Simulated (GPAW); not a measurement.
# A resonance of the Ag L₃ edge of Ag (Silver, Fm-3m) against bond length

The cell was scaled uniformly, with the atoms at fixed fractional places, and the Ag L₃ spectrum of atom 1 (12 Ag at 2.89 Å (cuboctahedral, site symmetry m-3m) at V × 1) was computed each time (GPAW, RPBE, excited-electron core hole (neutral cell), 8-atom cell with 5.8 Å between holes, 7×7×7 k points, dipole transitions, Gaussian full width 2.4 eV up to 4 eV, rising linearly to 3.5 eV at 25 eV). One of the maxima over 12 eV that can be followed through the series is drawn at random; its energy counts from each run's own zero, the lowest empty level, and is refined by a parabola through three grid points.

| volume | nearest distance R (Å) | maximum (eV) |
| --- | --- | --- |
| V × 0.94 | 2.830 | 24.78 |
| V × 0.97 | 2.860 | 24.42 |
| V × 1 | 2.889 | ? |
| V × 1.03 | 2.917 | 23.68 |
| V × 1.06 | 2.946 | 23.34 |

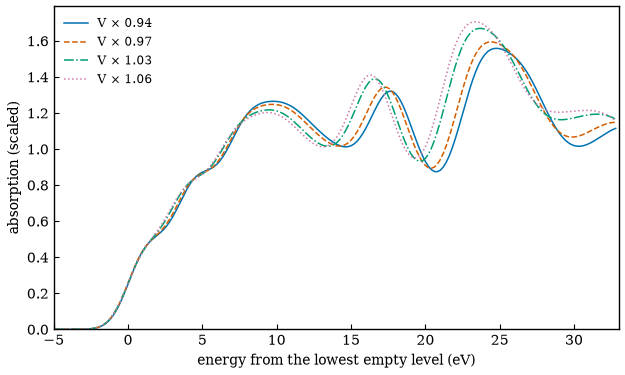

The spectra of the runs whose value is given.

A scattering resonance should follow E = a + b/R². Fit this to the given rows and predict the maximum at V × 1.

With x = 1/R²: 0.12486, 0.12226, 0.11752 and 0.11522 Å⁻², mean 0.11997; the mean of E is 24.055 eV. Σ(x − x̄)(E − Ē) = 0.008696 and Σ(x − x̄)² = 5.772e-05, so b = 150.7 eV Å² and a = 24.055 − 150.7 × 0.11997 = 5.98 eV. The line passes the given rows within 0.02 eV. At R = 2.889 Å, x = 0.11981 and E = 24.03 eV. The run gives 24.04 eV: the interpolation misses by -0.01 eV, against a total move of 1.44 eV over the series. The offset a shouldn't be read as the rule's energy origin: the zero itself moves with volume. Over so small a range of R any smooth trend fits this form. Only the L₃ part is meant: spin–orbit coupling of the core level isn't computed and the L₂ copy isn't added. The script folds with a Gaussian, whereas the core hole's own line is a Lorentzian, so the onset is too steep and the first peak too high.

Wall times in the study that this comes from, which may hold more runs than are used here (GPAW, RPBE, Ag, cutoff 430 eV), all on 4 MPI ranks of Arm Neoverse V1, shared host:

| run | atoms | k-mesh | spectrum's k-mesh | empty bands | core hole | wall time |
| --- | --- | --- | --- | --- | --- | --- |
| SCF | 1 | 10×10×10 | – | – | – | 6 s |
| core-level spectrum | 8 | 5×5×5 | 7×7×7 | 84 | XCH | 65 s |
| core-level spectrum | 8 | 5×5×5 | 7×7×7 | 79 | XCH | 57 s |
| core-level spectrum | 8 | 5×5×5 | 7×7×7 | 82 | XCH | 64 s |
| core-level spectrum | 8 | 5×5×5 | 7×7×7 | 87 | XCH | 67 s |
| core-level spectrum | 8 | 5×5×5 | 7×7×7 | 89 | XCH | 73 s |

[Hosts, paths, dates, database ids (printed as entryN), source tags and the programs' standing remarks are cut or masked in the printed files.]

[Lists of maxima count a maximum above −3 eV only where it reaches 4 % of the highest in the window and stands out from its surroundings by 2 % of it (1.5 % where it reaches 55 %); shoulders and weaker maxima are passed over, and of the rest the first, up to two pre-edge ones and the few strongest are named.]
